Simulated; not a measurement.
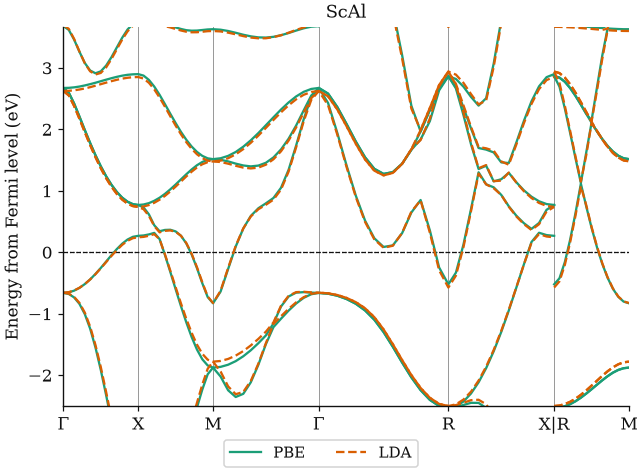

Band structures of ScAl, space group Pm-3m, 2 atoms in the cell, by two methods on the same cell. Each is counted from its own Fermi level.

How do the methods compare?

Both give a metal. The 4 bands that come within 1 eV of the Fermi level differ by 0.03 eV on average and by 0.10 eV at most (at M).

Settings. PBE: DFT PBE, scalar-relativistic, plane waves, PAW, no spin polarisation, 16×16×16 k mesh, 420 eV cutoff, Gaussian smearing of 0.1 eV. LDA: DFT LDA, scalar-relativistic, plane waves, PAW, no spin polarisation, 16×16×16 k mesh, 420 eV cutoff.

Time and hardware: of two timed runs behind this (inputs of 2 atoms), the shorter needed 14 s of wall time and the longer 15 s, on one thread of Arm Neoverse V2. The hosts were shared, and the program was a development build.
